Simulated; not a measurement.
# Magnetic orders of MnSe

MnSe (space group Fm3̄m, No. 225); a = 5.440 Å. Several collinear patterns were run to self-consistency, and a Heisenberg model was made from the exchange couplings of one of them. Level: PBEsol+U, with U = 4 eV on Mn d.

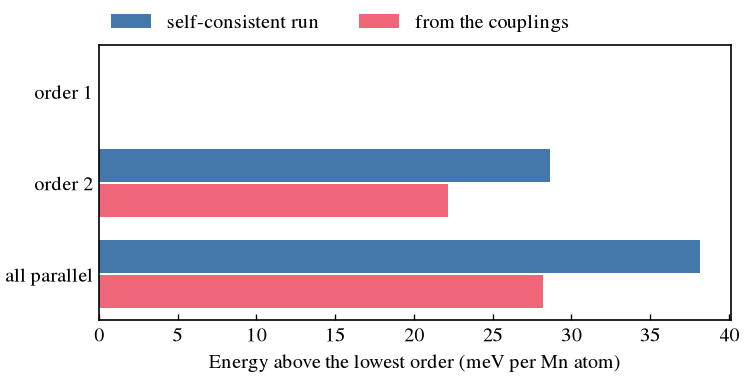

The table tells how many Mn neighbours at a given distance are antiparallel, for the strongest couplings that tell these orders apart (J in meV). Turning one neighbour from parallel to antiparallel adds 2J to the energy per atom. Other couplings, not listed, change the energies by up to 1.84 meV.

| order | of 6 at 5.44 Å (J = −1.92) | of 24 at 6.66 Å (J = −0.14) | self-consistent (meV) | from couplings (meV) |
| --- | --- | --- | --- | --- |
| order 1 | 6 | 12 | 0.00 | 0.00 |
| order 2 | 0 | 16 | 28.6 | 22.2 |
| all parallel | 0 | 0 | 38.2 | 28.2 |

Of the three collinear orders, order 1 is lowest, 28.6 meV under order 2. By the couplings that comes mainly from the neighbours at 5.44 Å, of which 6 point the other way in order 1 and none in order 2. The parallel order costs the most, 38.2 meV. Other patterns weren't tried. The couplings, taken from small rotations in the lowest state, give these energies only roughly: they are off by up to 10.0 meV. The measured Néel temperature is about 130 K (arXiv:1410.6562).

Values given without a source come from calculations.

Wall times of the underlying runs (PBEsol+U, spin-polarised, MnSe, cutoff 420 eV), all on 4 threads of Intel Xeon 6975P-C (Granite Rapids), shared host:

| run | atoms | k-mesh | wall time |
| --- | --- | --- | --- |
| SCF | 2 | 10×10×10 | 1.9 s |
| SCF | 4 | 10×5×10 | 2.1 s |
| SCF | 4 | 10×10×5 | 8.5 s |
| SCF, exchange couplings and bands, from a saved state | 4 | 10×10×5 | 2.5 min |

Each time is that of one step. Some steps read the files of earlier runs, which need not all be listed here.
